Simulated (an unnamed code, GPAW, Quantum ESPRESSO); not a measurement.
# Bands by layer and vacuum level of monolayer ZrSeS, part 3 of 9

How far below the vacuum do the levels of monolayer ZrSeS lie, and where along the normal do they sit?

unnamed code, Quantum ESPRESSO 7.5 and GPAW 26.7.0; DFT, LDA, plane-wave PAW, default files, scalar-relativistic (the session's first sound run).

So far, gap on the k-mesh (eV): step 2 (the crystal that the slab is cut from) 0.587.

### 4. Bands by layer

The main run: bands along the zone's path, the projected DOS and the planar potential.

Contents of input.yaml:

```yaml
crystal:
  lattice:
    - [3.750023834, 0.0, 0.0]
    - [-1.875011917, 3.247615905, 0.0]
    - [0.0, 0.0, 17.9972878938]
  atoms:
    - { symbol: S, position: [0.3333333333, 0.6666666667, 0.5804240447] }
    - { symbol: Zr, position: [0.0, 0.0, 0.5066803779] }
    - { symbol: Se, position: [0.6666666667, 0.3333333333, 0.4193961224] }
kpoints:
  mp_grid: { grid: [12, 12, 1] }
scf:
  occupations: { method: fermi_dirac, width: 0.02 }
  n_extra_bands: 8
hamiltonian:
  xc: lda
  pseudopotentials: { kind: paw }
output:
  forces: true
  write_potential: true
  volumetric_format: []
  efg: { contact_densities: true }
  dos:
    projected: true
    de: 0.05
    e_range: [-30, 12]
    method: { smearing: { sigma: 0.12, scheme: gaussian } }
  eigenstates:
    kpoints:
      - [0.33333333, 0.33333333, 0.0]
      - [0.31666667, 0.31666667, 0.0]
      - [0.3, 0.3, 0.0]
      - [0.28333333, 0.28333333, 0.0]
      - [0.26666667, 0.26666667, 0.0]
      - [0.25, 0.25, 0.0]
      # [... 40 more points ...]
      - [0.36666667, 0.26666667, 0.0]
      - [0.35, 0.3, 0.0]
    e_range: [-8.0, 6.0]
    unfold:
      supercell_matrix: [[1, 0, 0], [0, 1, 0], [0, 0, 1]]
      layers:
        axis: 3
        edges: [0.197141, 0.441217, 0.466572, 0.533248, 0.558866, 0.802679]
efield:
  axis: 3
  dipole_correction: true
```

The run is started by

```sh
dft run input.yaml --threads 4 --pin off --max-ram 12288MiB --backend cpu --events-out ev --progress --plain --runs-dir out
```

Numbers of over 12 decimals in the logs are rounded to 6 here.

Output:

```text
[...]
Crystal: 3 atoms, lattice volume = 219.182 Å³
Basis set: ecut = 420 eV, 4309 PW (Γ)
Bands: 25, of which v1, the nominal top of the filled ones, is band 17 counted from 1 (16 counted from 0)
Symmetry: 6 space group operations
[...]
k-points: 19 of 144 (time reversal used)
[...]
SCF iter   1: F=—  HF=-10334.466753 eV  |F-HF|=—  |Δ(HF+E_count)|=         —  Δρ=3.64e-3  dr2=5.20e-2  ethr=1.77e-3  p=0.004 e·Å  D=3.29e-3 V/Å  ΔV_dip=-0.06 eV  dr2_dipole=4.39e-3  V_vac-E_F(+/−)=5.62/5.68 eV  ⟨swp⟩=7.5  Hψ=2545  notcnv=0  defer=2
[...]
SCF iter   8: F=-10334.457864 eV  HF=-10334.457864 eV  |F-HF|=2.61e-9  |Δ(HF+E_count)|=   3.52e-7  Δρ=1.95e-6  dr2=1.44e-8  ethr=2.94e-10  p=0.007 e·Å  D=6.14e-3 V/Å  ΔV_dip=-0.11 eV  dr2_dipole=4.90e-10  V_vac-E_F(+/−)=5.65/5.76 eV  ⟨swp⟩=19.3  Hψ=3633  notcnv=0
SCF 1 converged in 8 iterations: F = -10334.457864 eV  dr2 = 1.44e-8
[...]
efield: sawtooth ramp at fractional position 0.9499 (kept from the solve that this one continues, or follows in the run), width 0.1000; the density the first Hamiltonian is built on has a dipole p = 0.007 e·Å; the dipole correction subtracts the counter field D = 6.14e-3 V/Å, which shifts the + side's vacuum level by -0.11 eV against the − side's; the planar-averaged density in the ramp window peaks in size at 7.0e-6 e/Å³
[...]
SCF converged after 8 iterations
Free energy (F): -10334.457864 eV
[...]
Internal energy: -10334.457864 eV  (E = F + TS)
E sigma→0 (E₀):  -10334.457864 eV
Fermi energy:    -1.133658 eV
Dipole field:    D = 0.006171 V/Å  (p = 0.007475 e·Å, saw-weighted, corrected)
Work function:   Φ+ = 5.6511 eV   Φ− = 5.7622 eV
[...]
--- Forces (eV/Å), atoms counted from 1 ---
  atom   1  S      0.00000000    -0.00000000     0.06876285
  atom   2  Zr     0.00000000    -0.00000000     0.03883270
  atom   3  Se    -0.00000000     0.00000000    -0.10739577
  max |Σ_I F_I| component: 2.00e-4 eV/Å
[...]
atom   1  S  V_zz =    -0.060771   η = 0.0000   by run symmetry: allowed
            electrostatic potential = -1624.929785 V   contact ρ = 19604.098476 e/Å³
  atom   2  Zr V_zz =    -0.876721   η = 0.0000   by run symmetry: allowed
            electrostatic potential = -5911.272357 V   contact ρ = 488376.835930 e/Å³
  atom   3  Se V_zz =    -3.786179   η = 0.0000   by run symmetry: allowed
            electrostatic potential = -4700.859855 V   contact ρ = 261625.331811 e/Å³
--- Band table (eV; the first three rows and the last of 19) ---
  k-point 0: bands = [... 13 lower, -4.5655, -2.5566, -1.5534, -1.5534, -0.3466, -0.3466, 0.6754, 3.3255, ... 4 higher]
  k-point 1: bands = [... 13 lower, -4.5238, -2.4197, -2.0729, -1.8036, -0.2425, -0.0578, 0.8104, 2.9773, ... 4 higher]
  k-point 2: bands = [... 13 lower, -4.4193, -3.1055, -2.2071, -2.1072, -0.2822, 0.4387, 1.0648, 2.5002, ... 4 higher]
  k-point 18: bands = [... 13 lower, -4.9339, -3.6029, -3.4405, -3.3578, 0.2649, 0.9938, 1.3255, 3.1241, ... 4 higher]
```

Run time: 6.3 s. Hardware: 4 threads of Intel Xeon Platinum 8488C (Sapphire Rapids), shared host; peak memory 0.64 GiB.

This step gave:

- free energy: -10334.4579 eV
- Fermi energy: -1.134 eV
- gap on the k-mesh: 0.8535 eV
- share of occupied states in no projected shell: 0.0059 of the occupied states in the window
- ionisation potential, upper face: 6.071 eV
- upper vacuum level less the lowest empty level (Kohn–Sham affinity): 5.218 eV
- ionisation potential, lower face: 6.182 eV

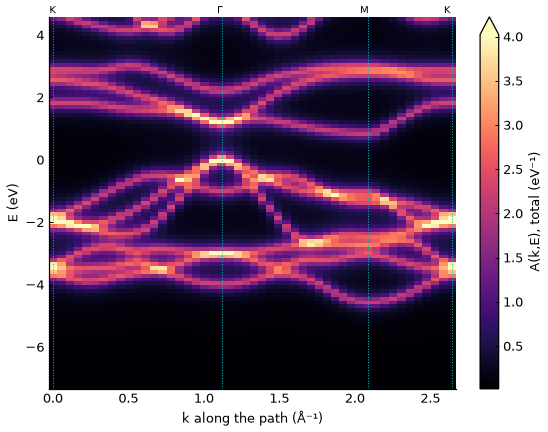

A(k,E), total over k along the path and E. Zero: valence-band maximum.

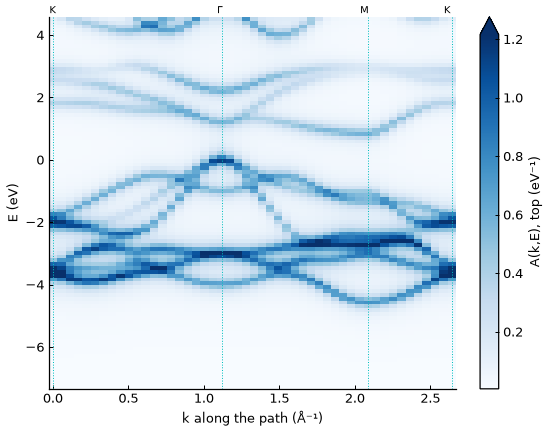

A(k,E), top over k along the path and E. Zero: valence-band maximum.

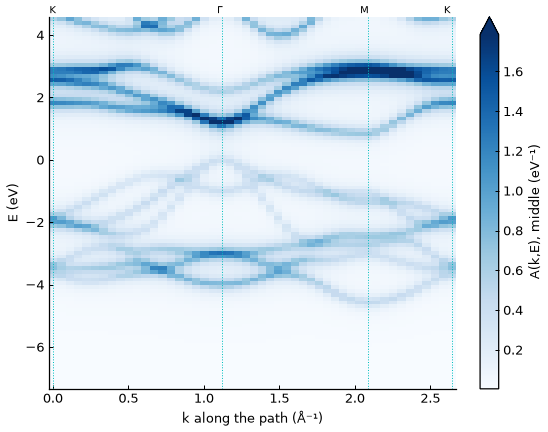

A(k,E), middle over k along the path and E. Zero: valence-band maximum.

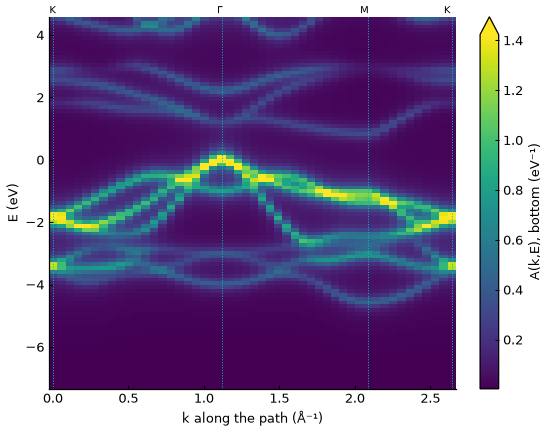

A(k,E), bottom over k along the path and E. Zero: valence-band maximum.

Peaks of A(k,E) at the labelled points: for each region the eleven nearest the zero at most, each over 6 % of that point's highest, and the highest may be left out; weight and spread sum the levels within three half widths or 0.3 eV, so near peaks share levels. Peaks of the spectral function, the first 40 of 76 rows:

```csv
point,weight on,E (eV),A (1/eV),weight near the peak,rms spread of levels (eV)
K,total,-3.42,4.636,3,0.125
K,total,-1.88,4.806,3,0.102
K,total,1.82,2.276,1,0
K,total,2.56,2.604,2,0.166
K,total,2.86,2.563,2,0.166
K,top,-3.66,1.623,1.093,0.116
K,top,-2.04,1.246,0.814,0.118
K,top,1.82,0.358,0.159,0
K,top,2.56,0.297,0.245,0.164
K,top,2.88,0.347,0.245,0.164
K,middle,-3.4,0.815,0.518,0.129
K,middle,-1.9,1.083,0.641,0.087
K,middle,1.82,1.193,0.525,0
K,middle,2.56,1.46,1.111,0.166
K,middle,2.86,1.395,1.111,0.166
K,bottom,-3.4,1.458,0.715,0.041
K,bottom,-1.84,1.931,1.037,0.072
K,bottom,1.82,0.146,0.058,0
K,bottom,2.56,0.321,0.257,0.166
K,bottom,2.86,0.339,0.257,0.166
Γ,total,-3.98,2.229,1,0
Γ,total,-3.02,4.314,2,0
Γ,total,-1,2.274,1,0
Γ,total,0,4.387,2,0
Γ,total,1.2,4.376,2,0
Γ,total,2.22,2.26,1,0
Γ,top,-3.98,0.683,0.306,0
Γ,top,-3.02,1.433,0.666,0
Γ,top,-1,0.547,0.239,0
Γ,top,0,1.179,0.542,0
Γ,top,1.2,0.565,0.248,0
Γ,top,2.22,0.619,0.279,0
Γ,middle,-4,0.809,0.366,0
Γ,middle,-3.02,1.421,0.66,0
Γ,middle,-1,0.4,0.175,0
Γ,middle,0,0.367,0.149,0
Γ,middle,1.2,2.256,1.054,0
Γ,middle,2.22,0.605,0.259,0
Γ,bottom,-4,0.41,0.187,0
Γ,bottom,-3.02,0.417,0.188,0
```

The DOS has structure finer than the step of the table below, so its rows give means over 2.5 eV, whole bins alone (the curve runs from -29.1 to 5.44 eV). Peaks (eV: height): total -27.16: 20.7, -11.76: 8.11, -3.36: 5.41, 2.94: 6.34; S 3p -3.36: 2.12, -2.76: 2.73, -1.26: 1.16, -0.56: 0.967; Se 4p -3.36: 1.71, -2.36: 1.47, -1.26: 2.46, -0.56: 1.68; Zr 4d -2.76: 1.67, 1.54: 2.45, 2.94: 5.14, 4.54: 1.80; Se 4s -11.76: 3.58.

* holds the states left over by the projection beside any projected weight of its own. Table of DOS by E, zero at the valence-band maximum; means over each step; 7 of 9 lines; values in states/eV/cell:

```csv
E (eV),total,S 3p,Se 4p,Zr 4d,Se 4s,S 3s,Zr 5s
-27.5,2.40,0.0181,0.0150,0.00236,0.00449,0.00643,0.00273
-25.0,0,0,0,0,0,0,0
-22.5,0,0,0,0,0,0,0
-20.0,0,0,0,0,0,0,0
-17.5,0,0,0,0,0,0,0
-15.0,0,0,0,0,0,0,0
-12.5,1.60,0.00541,0.00720,0.133,0.677,0.649,0.110
-10.0,7.4e-5,0,0,0,4.0e-5,3.1e-5,3.0e-7
-7.5,0,0,0,0,0,0,0
-5.0,0.582,0.258,0.114,0.137,0.00745,0.00587,0.0525
-2.5,3.28,1.25,1.11,0.747,0.0279,0.0320,0.0515
0.0,1.23,0.323,0.554,0.302,0.00834,0.00493,0.0102
2.5,2.11,0.164,0.219,1.64,0.00390,0.00219,0.0263
```

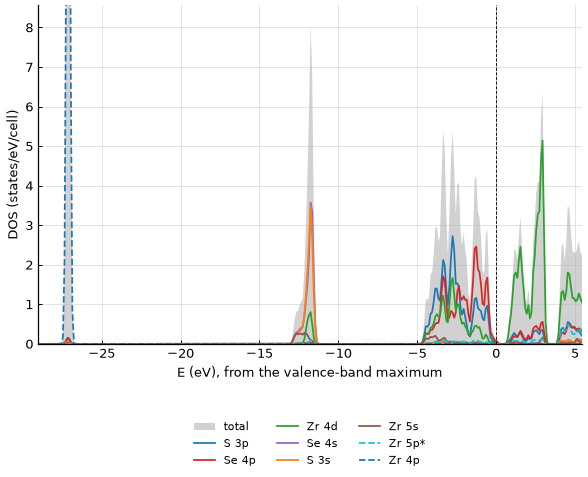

DOS, plotted against E. The peaks of deep states run off the scale.

Simulated valence spectra by photon energy, shown to 13 eV, since a deeper line would dwarf them at some energies; the 100 % can be that line's tail at the edge; this run's widths, added to any smearing of the DOS itself: Gaussian 0.45 eV, Lorentzian 0.2 eV plus 0.03 an eV of depth. Table of intensity by binding energy, zero at the valence-band maximum; values in % of the maximum within 13 eV:

```csv
binding energy (eV),21.2 eV,40.8 eV,1486.7 eV,8047.8 eV
0,7.38,6.37,7.13,3.23
2,57.0,51.6,45.0,18.4
4,49.5,51.0,33.5,12.2
6,1.52,1.87,1.60,0.879
8,0.483,1.17,1.42,1.14
10,0.242,2.82,4.23,4.09
12,-,58.1,89.1,88.5
```

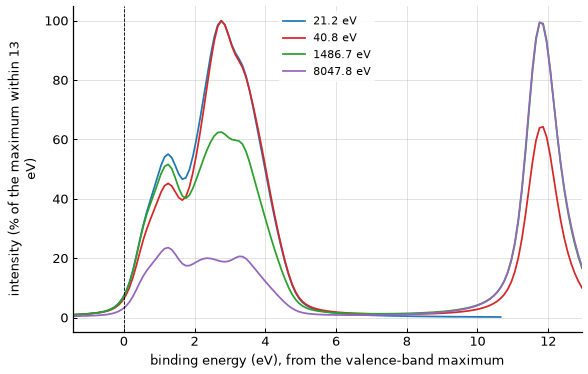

Intensity, plotted against binding energy.

Maxima picked by a test of local sharpness, so broad peaks and shoulders can be missing; peaks within 0.45 eV of a curve's cut are left out. Valence peaks, by row:

```csv
photon energy (eV),binding energy (eV),height (% of the maximum within 13 eV),main shell,its share (%)
21.2,2.73,100,Zr 4d,58.54
21.2,1.23,55.09,Zr 4d,37.68
40.8,27.13,211.2,Zr 4p,99.37
40.8,11.83,64.66,S 3s,75.95
40.8,2.78,100,Zr 4d,50.76
40.8,1.23,45.21,S 3p,49.95
1487,27.13,294,Zr 4p,99.49
1487,11.78,100,S 3s,55.72
1487,2.73,62.57,Zr 4d,34.77
1487,1.23,51.71,Se 4p,61.44
8048,27.13,201,Zr 4p,99.51
8048,11.78,100,Se 4s,62.73
8048,3.28,20.67,Se 4p,56.28
8048,2.38,20.02,Se 4p,61.95
8048,1.23,23.62,Se 4p,80.77
```

From the valence-band maximum. Table of planar mean, electrostatic potential by z:

```csv
z (Å),"planar mean, electrostatic potential (eV)"
0,6.13
2,6.18
4,6.18
6,5.78
8,-3.76
10,-6.73
12,5.77
14,6.07
16,6.07
```

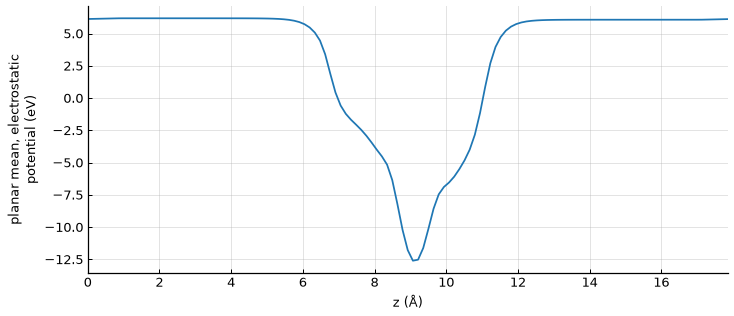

Planar mean, electrostatic potential, plotted against z.

The intensity has structure finer than the step of the table below, so its rows give means over 2.5 eV, whole bins alone (the curve runs from -29.1 to 1.44 eV). Peaks (eV: height): S K-beta -2.96: 99.9; S K-beta, E along x -2.96: 105; S K-beta, E along y -2.96: 105; S K-beta, E along z -2.46: 94.7; S L2,3 -11.86: 99.7.

Shapes are the site's partial DOS without matrix elements, which overweights lines from ligand s bands. Table of intensity by emission energy less the core level's binding energy, zero at the valence-band maximum; means over each step; 7 of 11 lines; values in % of the unpolarised maximum:

```csv
emission energy less the core level's binding energy (eV),S K-beta,"S K-beta, E along x","S K-beta, E along y","S K-beta, E along z","S L2,3",Zr L-beta2,Se K-beta valence
-27.5,0.927,1.01,1.01,0.770,0.489,0.463,1.16
-25.0,0.299,0.327,0.327,0.244,0.128,0.416,0.829
-22.5,0.132,0.137,0.137,0.123,0.0998,0.471,0.652
-20.0,0.140,0.142,0.142,0.135,0.159,0.667,0.756
-17.5,0.181,0.183,0.183,0.178,0.339,1.11,0.999
-15.0,0.274,0.269,0.269,0.283,1.37,2.75,1.47
-12.5,0.676,0.567,0.567,0.894,47.9,13.2,2.52
-10.0,0.809,0.810,0.810,0.808,8.69,7.99,3.95
-7.5,1.98,2.11,2.11,1.74,0.588,7.04,8.68
-5.0,24.7,27.9,27.9,18.5,0.858,36.3,33.8
-2.5,79.5,78.6,78.6,81.2,2.86,85.1,88.8
0.0,23.0,20.3,20.3,28.3,0.389,25.5,58.7
```

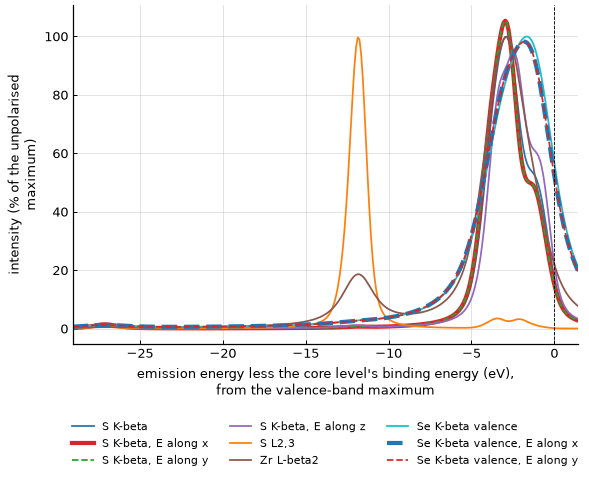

Intensity against emission energy less the core level's binding energy.

The broadened DOS, unweighted empty DOS has structure finer than the step of the table below, so its rows give means over 0.5 eV, whole bins alone (the curve runs from -0.955 to 4.84 eV). Peaks (eV: height): 1.44: 2.40, 2.74: 4.20, 4.64: 2.82.

The broadened DOS, unweighted empty DOS by E, zero at the valence-band maximum; means over each step:

```csv
E (eV),"broadened DOS, unweighted empty DOS (states/eV/cell)"
-0.5,0
0.0,0.00124
0.5,0.158
1.0,1.37
1.5,2.24
2.0,1.63
2.5,3.20
3.0,3.09
3.5,0.374
4.0,1.18
4.5,2.64
```

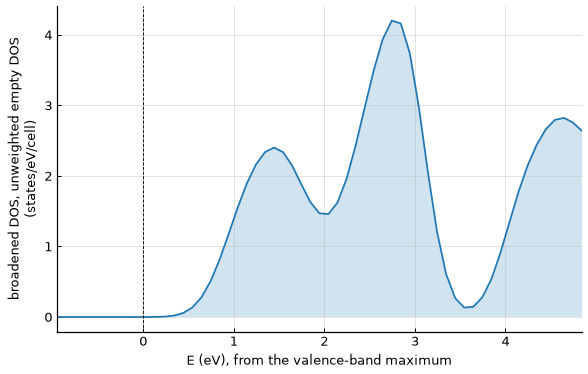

Broadened DOS, unweighted empty DOS against E.

The spectra weight each projected shell by its atomic cross section (Dirac–Hartree–Slater) and angular factor, for unpolarised light with the analyser at 54.7° from the beam. Broadening, on top of any smearing of the DOS itself: a Gaussian of 0.45 eV and a Lorentzian of 0.2 eV plus 0.03 times the binding energy (full widths), Fermi edge at 300 K. Each atom is damped by exp[−depth/(λ cos θ)], θ = 75° from the normal, λ from the universal curve. Curves are cut 10 eV under the photon energy, above any shell that the free atom's threshold puts out of reach, or at the lower edge of the window: 10.7 eV at 21.2 eV, 29.1 eV at 40.8 eV, 29.1 eV at 1486.7 eV and 29.1 eV at 8047.8 eV. A star in tables and legends marks shells that hold the states left over by the projection (0.6 % of the filled ones), a stand-in for orbitals that the files don't project on. Dipole terms alone, which is rough above 3 keV; no background, satellites or final-state effects.

Share of each shell in the spectrum's area (%), by photon energy:

```csv
shell,21.2 eV,40.8 eV,1486.7 eV,8047.8 eV
S 3s,0.0,10.4,9.8,9.2
S 3p,30.3,17.7,6.7,1.4
Zr 4p,0.0,50.4,58.8,60.5
Zr 4d,50.9,19.6,7.1,1.3
Se 4s,0.0,0.3,6.6,16.8
Se 4p,18.6,1.5,10.4,9.4
```

Regions along c: top from 10.1 to 14.4 Å, middle from 8.4 to 9.6 Å, bottom from 3.5 to 7.9 Å.

States with weight above 0.08 nearest the zero at K of the zone, within the window kept, -4.6 to 4.5 eV (levels that the program groups as degenerate share a row):

```csv
E (eV),"weight, total","weight, top","weight, middle","weight, bottom"
-3.67,1.00,0.60,0.16,0.01
-3.45,1.00,0.43,0.11,0.25
-3.38,1.00,0.06,0.24,0.46
-2.05,1.00,0.47,0.24,0.10
-1.89,1.00,0.03,0.35,0.47
-1.80,1.00,0.31,0.05,0.47
1.82,1.00,0.16,0.53,0.06
2.55,1.00,0.11,0.57,0.12
2.88,1.00,0.14,0.54,0.13
```

States with weight above 0.08 nearest the zero at Γ of the zone, within the window kept, -4.6 to 4.5 eV (levels that the program groups as degenerate share a row):

```csv
E (eV),"weight, total","weight, top","weight, middle","weight, bottom"
-3.99,1.00,0.31,0.37,0.19
-3.01,2.00,0.67,0.66,0.19
-1.00,1.00,0.24,0.17,0.35
0.00,2.00,0.54,0.15,0.93
1.21,2.00,0.25,1.05,0.11
2.23,1.00,0.28,0.26,0.20
```

States with weight above 0.08 nearest the zero at M of the zone, within the window kept, -4.6 to 4.5 eV (levels that the program groups as degenerate share a row):

```csv
E (eV),"weight, total","weight, top","weight, middle","weight, bottom"
-4.56,1.00,0.35,0.22,0.21
-3.04,1.00,0.34,0.15,0.34
-2.73,1.00,0.45,0.18,0.11
-2.43,1.00,0.32,0.28,0.23
-1.33,1.00,0.22,0.22,0.40
-1.07,1.00,0.19,0.13,0.47
0.85,1.00,0.28,0.32,0.15
2.76,1.00,0.04,0.79,0.01
2.98,1.00,0.08,0.65,0.03
```

The largest force component on a free atom is 0.107 eV/Å. The relaxation held a dispersion term that this run leaves out, so the two needn't agree; the term doesn't enter the levels.

(Part 3 of 9 ends here.)

[Logs are printed without paths, hosts, clocks, repeated set-up lines and the standing remarks that a program may print on its own settings, such as how far it seeks lower states.]

[Hosts, paths, dates, database ids (printed as entryN), source tags and the programs' standing remarks are cut or masked in the printed files.]

[Maps of the electrostatic potential energy from the unnamed code leave out the sawtooth potential of an applied field or a dipole correction, so their vacuum need not be flat; work functions include it.]
